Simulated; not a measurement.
# WHO (doublet): PBE, BLYP, r2SCAN, B97M-V, PBE0, B3LYP over vertical spin and charge gaps, def2-QZVPP

Aim: run WHO (doublet) with these functionals over vertical spin and charge gaps, and hold them against the top wave-function level at the same points.

Computed with an electronic-structure code, Gaussian basis. Level: def2-QZVPP, all electrons in the functionals.

Plan: PBE, BLYP, r2SCAN, B97M-V, PBE0, B3LYP, at charge 0, doublet; charge 0, quartet; charge 1, singlet; charge 1, triplet.

2 further runs of the same task are left out: 2 set aside as unsound or not needed.

### 1 What is computed

The geometry is a PBE0/def2-TZVP stationary point (not a proven minimum). No spin-orbit coupling is included. Elements past krypton take def2 core potentials.

3 atoms, charge 0, spin multiplicity 2.

Atoms are counted from 1 here; the program's logs count them from 0.

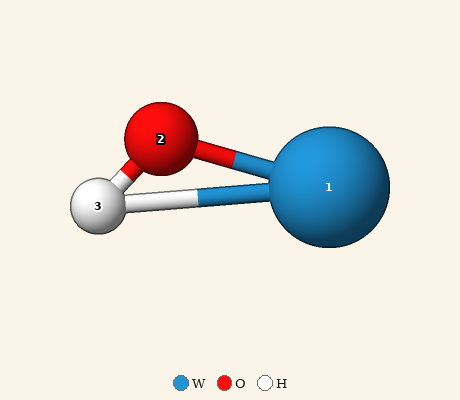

The structure; tungsten blue, oxygen red, hydrogen white; atoms are numbered from 1 in the order of the file.

No dispersion term is added; B97M-V holds VV10 nonlocal correlation. B3LYP takes the VWN-RPA correlation.

The geometry shown and the zero of energy belong to the point charge 0, doublet. The yardstick, UCCSD(T), and other wave-function levels (R restricted, U unrestricted, valence and pair active spaces) come from earlier runs.

### 2 PBE, charge 0, doublet

The input, in.yaml:

```yaml
crystal:
  periodic: [false, false, false]
  atoms:
    - {symbol: W, position_ang: [0.000000, 0.005701, 0.157938]}
    - {symbol: O, position_ang: [0.000000, -0.110996, -1.677910]}
    - {symbol: H, position_ang: [0.000000, 0.722005, -2.172591]}
basis:
  gaussian: {orbitals: "def2-QZVPP.json"}
magnetization: {spin_polarized: true, initial_magnetization: 1}
hamiltonian: {xc: {name: PBE}}
output: {orbitals: {seedname: orbitals}}
```

On the command line:

```bash
dft run in.yaml --threads 2 --pin off --events-out ev --progress --plain --max-ram 24576MiB --backend cuda --devices 0, --max-vram 18GiB
```

What it wrote:

```text
Functional definition: PBE
  name "PBE"
  cite "Perdew, Burke & Ernzerhof, Phys. Rev. Lett. 77, 3865 (1996) doi:10.1103/PhysRevLett.77.3865"
  parent pbe
  parameter kappa = 0.804
  parameter beta = 0.06672455060314922
  exchange = pbe_x(kappa = kappa, mu = beta*pi^2/3)
  correlation = pbe_c(beta = beta)
663 factors; their error is unknown
mean field evaluation 1: about -3877.8842 eV, gradient 4.4e1 eV
mean field evaluation 2: about -3760.6870 eV, gradient 1.6e2 eV
mean field evaluation 4: about -3881.6806 eV, gradient 2.6e1 eV
mean field evaluation 8: about -3885.5093 eV, gradient 1.4e0 eV
mean field evaluation 16: about -3885.5203 eV, gradient 1.8e-2 eV
mean field evaluation 32: about -3885.5683 eV, gradient 5.3e-2 eV
mean field evaluation 64: about -3885.5612 eV, gradient 1.6e-3 eV
mean field evaluation 96: about -3885.3559 eV, gradient 6.2e0 eV
mean field evaluation 128: about -3885.5605 eV, gradient 3.4e-1 eV
mean field evaluation 160: about -3885.5943 eV, gradient 8.4e-2 eV
mean field evaluation 192: about -3884.3776 eV, gradient 8.5e0 eV
mean field evaluation 224: about -3885.6033 eV, gradient 8.6e-2 eV
mean field evaluation 256: about -3884.4117 eV, gradient 2.3e0 eV
mean field evaluation 288: about -3885.5812 eV, gradient 1.1e0 eV
mean field -3885.61719119 eV, -142.7937980102 hartree, gradient 8.3e-6 eV, S^2 2.028012; 19 other end points of the search recorded, 0 dependent functions left out
reference -3885.61723064 eV, -142.7937994600 hartree; 12, 11 occupied and 156, 157 virtual orbitals, 663 factors
Total energy: -3885.61723064 eV, -142.7937994600 hartree
```

Run time: 11 s. Hardware: 1 × H100 (card shared with other runs) with 2 threads of AMD EPYC 7R13, shared host; peak host memory 0.86 GiB.

From the report: ⟨S²⟩ of the determinant 2.028 (pure doublet: 0.75). The determinant is far from a pure spin state, so its energy mixes those of several spin states (harmless only where they are near-degenerate, as at dissociation).

### 3 PBE, charge 0, quartet

in.yaml, as its differences from that of step 2:

```diff
@@ -8,3 +8,3 @@
   gaussian: {orbitals: "def2-QZVPP.json"}
-magnetization: {spin_polarized: true, initial_magnetization: 1}
+magnetization: {spin_polarized: true, initial_magnetization: 3}
 hamiltonian: {xc: {name: PBE}}
```

Same command.

What it wrote, cut to the lines that bear on the results:

```text
Functional definition: PBE
  name "PBE"
  cite "Perdew, Burke & Ernzerhof, Phys. Rev. Lett. 77, 3865 (1996) doi:10.1103/PhysRevLett.77.3865"
  parent pbe
[...]
663 factors; their error is unknown
[...]
mean field -3886.12353132 eV, -142.8124056669 hartree, gradient 8.2e-6 eV, S^2 3.787137; 11 other end points of the search recorded, 0 dependent functions left out
reference -3886.12357128 eV, -142.8124071355 hartree; 13, 10 occupied and 155, 158 virtual orbitals, 663 factors
Total energy: -3886.12357128 eV, -142.8124071355 hartree
```

It took 14 s on 1 × H100 (card shared with other runs) with 2 threads of AMD EPYC 7R13, shared host; peak host memory 0.83 GiB.

From the report: ⟨S²⟩ of the determinant 3.787 (pure quartet: 3.75).

From charge 0, doublet: -48.9 kJ/mol.

### 4 PBE, charge 1, singlet

in.yaml, as its differences from that of step 3:

```diff
@@ -8,3 +8,4 @@
   gaussian: {orbitals: "def2-QZVPP.json"}
-magnetization: {spin_polarized: true, initial_magnetization: 3}
+total_charge: 1
+magnetization: {spin_polarized: true, initial_magnetization: 0}
 hamiltonian: {xc: {name: PBE}}
```

The command is unchanged.

What it wrote, cut to the lines that bear on the results:

```text
Functional definition: PBE
  name "PBE"
  cite "Perdew, Burke & Ernzerhof, Phys. Rev. Lett. 77, 3865 (1996) doi:10.1103/PhysRevLett.77.3865"
  parent pbe
[...]
663 factors; their error is unknown
[...]
mean field -3878.00432510 eV, -142.5140303418 hartree, gradient 6.9e-6 eV, S^2 1.907932; 25 other end points of the search recorded, 0 dependent functions left out
reference -3878.00436022 eV, -142.5140316325 hartree; 11, 11 occupied and 157, 157 virtual orbitals, 663 factors
Total energy: -3878.00436022 eV, -142.5140316325 hartree
```

Run time: 31 s. Hardware: 1 × H100 (card shared with other runs) with 2 threads of AMD EPYC 7R13, shared host; peak host memory 0.85 GiB.

From the report: ⟨S²⟩ of the determinant 1.908 (pure singlet: 0.00). The determinant is far from a pure spin state, so its energy mixes those of several spin states (harmless only where they are near-degenerate, as at dissociation).

From charge 0, doublet: +734.5 kJ/mol.

### 5 PBE, charge 1, triplet

in.yaml, as its differences from that of step 4:

```diff
@@ -9,3 +9,3 @@
 total_charge: 1
-magnetization: {spin_polarized: true, initial_magnetization: 0}
+magnetization: {spin_polarized: true, initial_magnetization: 2}
 hamiltonian: {xc: {name: PBE}}
```

Same command.

What it wrote, cut to the lines that bear on the results:

```text
Functional definition: PBE
  name "PBE"
  cite "Perdew, Burke & Ernzerhof, Phys. Rev. Lett. 77, 3865 (1996) doi:10.1103/PhysRevLett.77.3865"
  parent pbe
[...]
663 factors; their error is unknown
[...]
mean field -3878.37019143 eV, -142.5274756814 hartree, gradient 1.3e-6 eV, S^2 2.947721; 21 other end points of the search recorded, 0 dependent functions left out
reference -3878.37022662 eV, -142.5274769744 hartree; 12, 10 occupied and 156, 158 virtual orbitals, 663 factors
Total energy: -3878.37022662 eV, -142.5274769744 hartree
```

It took 33 s on 1 × H100 (card shared with other runs) with 2 threads of AMD EPYC 7R13, shared host; peak host memory 0.84 GiB.

From the report: ⟨S²⟩ of the determinant 2.948 (pure triplet: 2.00). The determinant is far from a pure spin state, so its energy mixes those of several spin states (harmless only where they are near-degenerate, as at dissociation).

From charge 0, doublet: +699.2 kJ/mol.

### 6 BLYP, charge 0, doublet

in.yaml, as its differences from that of step 5:

```diff
@@ -8,5 +8,3 @@
   gaussian: {orbitals: "def2-QZVPP.json"}
-total_charge: 1
-magnetization: {spin_polarized: true, initial_magnetization: 2}
-hamiltonian: {xc: {name: PBE}}
-output: {orbitals: {seedname: orbitals}}
+magnetization: {spin_polarized: true, initial_magnetization: 1}
+hamiltonian: {xc: {name: BLYP}}
```

Same command.

What it wrote, cut to the lines that bear on the results:

```text
Functional definition: BLYP
  name "BLYP"
  cite "Becke, Phys. Rev. A 38, 3098 (1988) doi:10.1103/PhysRevA.38.3098"
  cite "Lee, Yang & Parr, Phys. Rev. B 37, 785 (1988) doi:10.1103/PhysRevB.37.785"
[...]
663 factors; their error is unknown
[...]
mean field -3886.34517567 eV, -142.8205509464 hartree, gradient 6.8e-6 eV, S^2 1.865777; 19 other end points of the search recorded, 0 dependent functions left out
reference -3886.34543296 eV, -142.8205604016 hartree; 12, 11 occupied and 156, 157 virtual orbitals, 663 factors
Total energy: -3886.34543296 eV, -142.8205604016 hartree
```

Wall time 14 s (1 × H100 (card shared with other runs) with 2 threads of AMD EPYC 7R13, shared host); peak host memory 0.85 GiB.

From the report: ⟨S²⟩ of the determinant 1.866 (pure doublet: 0.75). The determinant is far from a pure spin state, so its energy mixes those of several spin states (harmless only where they are near-degenerate, as at dissociation).

### 7 BLYP, charge 0, quartet

in.yaml, as its differences from that of step 6:

```diff
@@ -8,3 +8,3 @@
   gaussian: {orbitals: "def2-QZVPP.json"}
-magnetization: {spin_polarized: true, initial_magnetization: 1}
+magnetization: {spin_polarized: true, initial_magnetization: 3}
 hamiltonian: {xc: {name: BLYP}}
```

The command is unchanged.

What it wrote, cut to the lines that bear on the results:

```text
Functional definition: BLYP
  name "BLYP"
  cite "Becke, Phys. Rev. A 38, 3098 (1988) doi:10.1103/PhysRevA.38.3098"
  cite "Lee, Yang & Parr, Phys. Rev. B 37, 785 (1988) doi:10.1103/PhysRevB.37.785"
[...]
663 factors; their error is unknown
[...]
mean field -3886.81104028 eV, -142.8376711551 hartree, gradient 9.8e-6 eV, S^2 3.779776; 10 other end points of the search recorded, 0 dependent functions left out
reference -3886.81129733 eV, -142.8376806015 hartree; 13, 10 occupied and 155, 158 virtual orbitals, 663 factors
Total energy: -3886.81129733 eV, -142.8376806015 hartree
```

Wall time 16 s (1 × H100 (card shared with other runs) with 2 threads of AMD EPYC 7R13, shared host); peak host memory 0.83 GiB.

From the report: ⟨S²⟩ of the determinant 3.780 (pure quartet: 3.75).

From charge 0, doublet: -44.9 kJ/mol.

### 8 BLYP, charge 1, singlet

in.yaml, as its differences from that of step 7:

```diff
@@ -8,3 +8,4 @@
   gaussian: {orbitals: "def2-QZVPP.json"}
-magnetization: {spin_polarized: true, initial_magnetization: 3}
+total_charge: 1
+magnetization: {spin_polarized: true, initial_magnetization: 0}
 hamiltonian: {xc: {name: BLYP}}
```

Same command.

What it wrote, cut to the lines that bear on the results:

```text
Functional definition: BLYP
  name "BLYP"
  cite "Becke, Phys. Rev. A 38, 3098 (1988) doi:10.1103/PhysRevA.38.3098"
  cite "Lee, Yang & Parr, Phys. Rev. B 37, 785 (1988) doi:10.1103/PhysRevB.37.785"
[...]
663 factors; their error is unknown
[...]
mean field -3878.77489501 eV, -142.5423482636 hartree, gradient 7.2e-6 eV, S^2 1.863773; 6 other end points of the search recorded, 0 dependent functions left out
reference -3878.77514675 eV, -142.5423575149 hartree; 11, 11 occupied and 157, 157 virtual orbitals, 663 factors
Total energy: -3878.77514675 eV, -142.5423575149 hartree
```

Wall time 26 s (1 × H100 (card shared with other runs) with 2 threads of AMD EPYC 7R13, shared host); peak host memory 0.83 GiB.

From the report: ⟨S²⟩ of the determinant 1.864 (pure singlet: 0.00). The determinant is far from a pure spin state, so its energy mixes those of several spin states (harmless only where they are near-degenerate, as at dissociation).

From charge 0, doublet: +730.4 kJ/mol.

### 9 BLYP, charge 1, triplet

in.yaml, as its differences from that of step 8:

```diff
@@ -9,3 +9,3 @@
 total_charge: 1
-magnetization: {spin_polarized: true, initial_magnetization: 0}
+magnetization: {spin_polarized: true, initial_magnetization: 2}
 hamiltonian: {xc: {name: BLYP}}
```

Launched as before.

What it wrote, cut to the lines that bear on the results:

```text
Functional definition: BLYP
  name "BLYP"
  cite "Becke, Phys. Rev. A 38, 3098 (1988) doi:10.1103/PhysRevA.38.3098"
  cite "Lee, Yang & Parr, Phys. Rev. B 37, 785 (1988) doi:10.1103/PhysRevB.37.785"
[...]
663 factors; their error is unknown
[...]
mean field -3879.05733616 eV, -142.5527277844 hartree, gradient 6.9e-7 eV, S^2 2.920989; 16 other end points of the search recorded, 0 dependent functions left out
reference -3879.05758820 eV, -142.5527370467 hartree; 12, 10 occupied and 156, 158 virtual orbitals, 663 factors
Total energy: -3879.05758820 eV, -142.5527370467 hartree
```

It took 30 s on 1 × H100 (card shared with other runs) with 2 threads of AMD EPYC 7R13, shared host; peak host memory 0.82 GiB.

From the report: ⟨S²⟩ of the determinant 2.921 (pure triplet: 2.00). The determinant is far from a pure spin state, so its energy mixes those of several spin states (harmless only where they are near-degenerate, as at dissociation).

From charge 0, doublet: +703.2 kJ/mol.

### 10 r2SCAN, charge 0, doublet

in.yaml, as its differences from that of step 9:

```diff
@@ -8,4 +8,3 @@
   gaussian: {orbitals: "def2-QZVPP.json"}
-total_charge: 1
-magnetization: {spin_polarized: true, initial_magnetization: 2}
-hamiltonian: {xc: {name: BLYP}}
+magnetization: {spin_polarized: true, initial_magnetization: 1}
+hamiltonian: {xc: {name: r2SCAN}}
```

Same command.

What it wrote, cut to the lines that bear on the results:

```text
Functional definition: r2SCAN
  name "r2SCAN"
  cite "Furness, Kaplan, Ning, Perdew & Sun, J. Phys. Chem. Lett. 11, 8208 (2020) doi:10.1021/acs.jpclett.0c02405"
  cite "Furness, Kaplan, Ning, Perdew & Sun, J. Phys. Chem. Lett. 11, 9248 (2020) doi:10.1021/acs.jpclett.0c03077"
  parent r2scan
[...]
663 factors; their error is unknown
[...]
mean field -3886.84759967 eV, -142.8390146878 hartree, gradient 7.5e-6 eV, S^2 2.204480; 19 other end points of the search recorded, 0 dependent functions left out
reference -3886.84762177 eV, -142.8390155001 hartree; 12, 11 occupied and 156, 157 virtual orbitals, 663 factors
Total energy: -3886.84762177 eV, -142.8390155001 hartree
```

Run time: 23 s. Hardware: 1 × H100 (card shared with other runs) with 2 threads of AMD EPYC 7R13, shared host; peak host memory 0.86 GiB.

From the report: ⟨S²⟩ of the determinant 2.204 (pure doublet: 0.75). The determinant is far from a pure spin state, so its energy mixes those of several spin states (harmless only where they are near-degenerate, as at dissociation).

### 11 r2SCAN, charge 0, quartet

in.yaml, as its differences from that of step 10:

```diff
@@ -8,3 +8,3 @@
   gaussian: {orbitals: "def2-QZVPP.json"}
-magnetization: {spin_polarized: true, initial_magnetization: 1}
+magnetization: {spin_polarized: true, initial_magnetization: 3}
 hamiltonian: {xc: {name: r2SCAN}}
```

Launched as before.

What it wrote, cut to the lines that bear on the results:

```text
Functional definition: r2SCAN
  name "r2SCAN"
  cite "Furness, Kaplan, Ning, Perdew & Sun, J. Phys. Chem. Lett. 11, 8208 (2020) doi:10.1021/acs.jpclett.0c02405"
  cite "Furness, Kaplan, Ning, Perdew & Sun, J. Phys. Chem. Lett. 11, 9248 (2020) doi:10.1021/acs.jpclett.0c03077"
  parent r2scan
[...]
663 factors; their error is unknown
[...]
mean field -3887.20745392 eV, -142.8522390877 hartree, gradient 5.3e-6 eV, S^2 4.241646; 18 other end points of the search recorded, 0 dependent functions left out
reference -3887.20747792 eV, -142.8522399696 hartree; 13, 10 occupied and 155, 158 virtual orbitals, 663 factors
Total energy: -3887.20747792 eV, -142.8522399696 hartree
```

Run time: 12 s. Hardware: 1 × H100 (card shared with other runs) with 2 threads of AMD EPYC 7R13, shared host; peak host memory 0.86 GiB.

From the report: ⟨S²⟩ of the determinant 4.242 (pure quartet: 3.75).

From charge 0, doublet: -34.7 kJ/mol.

### 12 r2SCAN, charge 1, singlet

in.yaml, as its differences from that of step 11:

```diff
@@ -8,3 +8,4 @@
   gaussian: {orbitals: "def2-QZVPP.json"}
-magnetization: {spin_polarized: true, initial_magnetization: 3}
+total_charge: 1
+magnetization: {spin_polarized: true, initial_magnetization: 0}
 hamiltonian: {xc: {name: r2SCAN}}
```

Same command.

What it wrote, cut to the lines that bear on the results:

```text
Functional definition: r2SCAN
  name "r2SCAN"
  cite "Furness, Kaplan, Ning, Perdew & Sun, J. Phys. Chem. Lett. 11, 8208 (2020) doi:10.1021/acs.jpclett.0c02405"
  cite "Furness, Kaplan, Ning, Perdew & Sun, J. Phys. Chem. Lett. 11, 9248 (2020) doi:10.1021/acs.jpclett.0c03077"
  parent r2scan
[...]
663 factors; their error is unknown
[...]
mean field -3879.28125250 eV, -142.5609565582 hartree, gradient 2.1e-6 eV, S^2 1.944877; 18 other end points of the search recorded, 0 dependent functions left out
reference -3879.28126439 eV, -142.5609569950 hartree; 11, 11 occupied and 157, 157 virtual orbitals, 663 factors
Total energy: -3879.28126439 eV, -142.5609569950 hartree
```

Run time: 38 s. Hardware: 1 × H100 (card shared with other runs) with 2 threads of AMD EPYC 7R13, shared host; peak host memory 0.86 GiB.

From the report: ⟨S²⟩ of the determinant 1.945 (pure singlet: 0.00). The determinant is far from a pure spin state, so its energy mixes those of several spin states (harmless only where they are near-degenerate, as at dissociation).

From charge 0, doublet: +730.0 kJ/mol.

### 13 r2SCAN, charge 1, triplet

in.yaml, as its differences from that of step 12:

```diff
@@ -9,3 +9,3 @@
 total_charge: 1
-magnetization: {spin_polarized: true, initial_magnetization: 0}
+magnetization: {spin_polarized: true, initial_magnetization: 2}
 hamiltonian: {xc: {name: r2SCAN}}
```

Launched as before.

What it wrote, cut to the lines that bear on the results:

```text
Functional definition: r2SCAN
  name "r2SCAN"
  cite "Furness, Kaplan, Ning, Perdew & Sun, J. Phys. Chem. Lett. 11, 8208 (2020) doi:10.1021/acs.jpclett.0c02405"
  cite "Furness, Kaplan, Ning, Perdew & Sun, J. Phys. Chem. Lett. 11, 9248 (2020) doi:10.1021/acs.jpclett.0c03077"
  parent r2scan
[...]
663 factors; their error is unknown
[...]
mean field -3879.66208005 eV, -142.5749517123 hartree, gradient 1.2e-6 eV, S^2 2.972166; 20 other end points of the search recorded, 0 dependent functions left out
reference -3879.66209185 eV, -142.5749521460 hartree; 12, 10 occupied and 156, 158 virtual orbitals, 663 factors
Total energy: -3879.66209185 eV, -142.5749521460 hartree
```

It took 22 s on 1 × H100 (card shared with other runs) with 2 threads of AMD EPYC 7R13, shared host; peak host memory 0.85 GiB.

From the report: ⟨S²⟩ of the determinant 2.972 (pure triplet: 2.00). The determinant is far from a pure spin state, so its energy mixes those of several spin states (harmless only where they are near-degenerate, as at dissociation).

From charge 0, doublet: +693.3 kJ/mol.

### 14 B97M-V, charge 0, doublet

in.yaml, as its differences from that of step 13:

```diff
@@ -8,4 +8,3 @@
   gaussian: {orbitals: "def2-QZVPP.json"}
-total_charge: 1
-magnetization: {spin_polarized: true, initial_magnetization: 2}
-hamiltonian: {xc: {name: r2SCAN}}
+magnetization: {spin_polarized: true, initial_magnetization: 1}
+hamiltonian: {xc: {name: B97M-V}}
```

The command is unchanged.

What it wrote, cut to the lines that bear on the results:

```text
Functional definition: B97M-V
  name "B97M-V"
  cite "Mardirossian & Head-Gordon, J. Chem. Phys. 142, 074111 (2015) doi:10.1063/1.4907719"
  cite "Becke, J. Chem. Phys. 107, 8554 (1997) doi:10.1063/1.475007"
  cite "Vydrov & Van Voorhis, J. Chem. Phys. 133, 244103 (2010) doi:10.1063/1.3521275"
  # Of w^i u^j: cxij and so on, Table III.
[...]
  gx(w, u) = cx00 + cx01*u + cx02*u^2 + (cx10 + cx11*u)*w
  gss(w, u) = css00 + css02*u^2 + css10*w + (css32*w^3 + css42*w^4)*u^2
  gos(w, u) = cos00 + cos01*u + cos03*u^3 + cos10*w + cos32*w^3*u^2
[...]
      + integral(e_c_pw_mod_opposite_spin*gos(b97_w_opposite, b97_u_opposite)) + vv10(b, c)
663 factors; their error is unknown
[...]
mean field -3885.81711782 eV, -142.8011451785 hartree, gradient 7.8e-6 eV, S^2 1.784767; 18 other end points of the search recorded, 0 dependent functions left out
reference -3885.81717550 eV, -142.8011472983 hartree; 12, 11 occupied and 156, 157 virtual orbitals, 663 factors
Total energy: -3885.81717550 eV, -142.8011472983 hartree
```

Wall time 51 s (1 × H100 (card shared with other runs) with 2 threads of AMD EPYC 7R13, shared host); peak host memory 0.94 GiB.

From the report: ⟨S²⟩ of the determinant 1.785 (pure doublet: 0.75). The determinant is far from a pure spin state, so its energy mixes those of several spin states (harmless only where they are near-degenerate, as at dissociation).

### 15 B97M-V, charge 0, quartet

in.yaml, as its differences from that of step 14:

```diff
@@ -8,3 +8,3 @@
   gaussian: {orbitals: "def2-QZVPP.json"}
-magnetization: {spin_polarized: true, initial_magnetization: 1}
+magnetization: {spin_polarized: true, initial_magnetization: 3}
 hamiltonian: {xc: {name: B97M-V}}
```

Same command.

What it wrote, cut to the lines that bear on the results:

```text
Functional definition: B97M-V
  name "B97M-V"
  cite "Mardirossian & Head-Gordon, J. Chem. Phys. 142, 074111 (2015) doi:10.1063/1.4907719"
  cite "Becke, J. Chem. Phys. 107, 8554 (1997) doi:10.1063/1.475007"
  cite "Vydrov & Van Voorhis, J. Chem. Phys. 133, 244103 (2010) doi:10.1063/1.3521275"
  # Of w^i u^j: cxij and so on, Table III.
[...]
  gx(w, u) = cx00 + cx01*u + cx02*u^2 + (cx10 + cx11*u)*w
  gss(w, u) = css00 + css02*u^2 + css10*w + (css32*w^3 + css42*w^4)*u^2
  gos(w, u) = cos00 + cos01*u + cos03*u^3 + cos10*w + cos32*w^3*u^2
[...]
      + integral(e_c_pw_mod_opposite_spin*gos(b97_w_opposite, b97_u_opposite)) + vv10(b, c)
663 factors; their error is unknown
[...]
mean field -3886.38811233 eV, -142.8221288395 hartree, gradient 3.6e-6 eV, S^2 3.829943; 15 other end points of the search recorded, 0 dependent functions left out
reference -3886.38817093 eV, -142.8221309932 hartree; 13, 10 occupied and 155, 158 virtual orbitals, 663 factors
Total energy: -3886.38817093 eV, -142.8221309932 hartree
```

Run time: 35 s. Hardware: 1 × H100 (card shared with other runs) with 2 threads of AMD EPYC 7R13, shared host; peak host memory 0.93 GiB.

From the report: ⟨S²⟩ of the determinant 3.830 (pure quartet: 3.75).

From charge 0, doublet: -55.1 kJ/mol.

(Part 1 of 2 ends here.)
